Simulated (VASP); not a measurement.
# The band structure of AgCl, by element

AgCl in the cubic space group Fm3̄m, with a = 5.545 Å. Computed with LDA in VASP (a plane-wave cutoff of 350 eV and 10 × 10 × 10 k-points). The size of the dots shows how much of each state lies on each element, as shares of the weight projected on atoms.

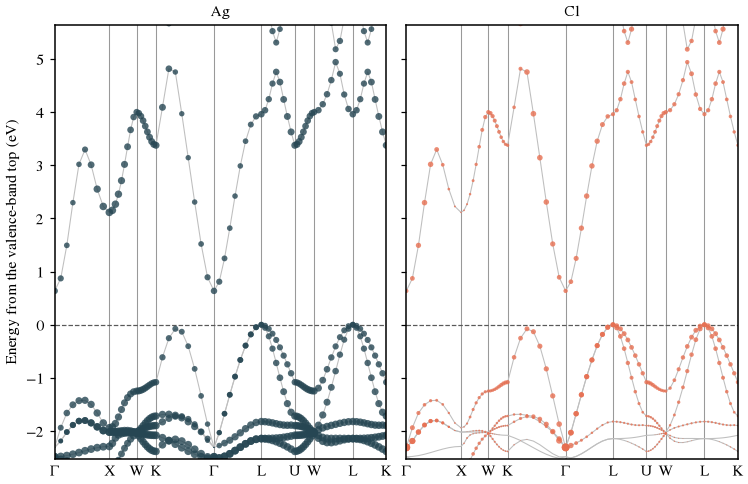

At the valence-band top, at L, 58 % of the weight lies on Ag and 42 % on Cl. At the conduction-band bottom, at Γ, 69 % of the weight lies on Ag and 31 % on Cl. Along this path the valence-band top lies at L and the conduction-band bottom at Γ. The gap between them is 0.64 eV and indirect; the smallest vertical gap is 2.76 eV, between Γ and K (about 11 % of the way from Γ). Gaps from LDA tend to fall short of measured ones, often by a third or more. The run leaves out spin–orbit coupling, which splits some of these bands by up to a few tenths of an eV.

Cost of the run (VASP, SCF and bands, LDA, AgCl, 2 atoms, k-mesh 10×10×10, cutoff 350 eV): 7.8 s of wall time on 4 MPI ranks of Intel Xeon Platinum 8375C at 2.90GHz (Ice Lake), shared host.
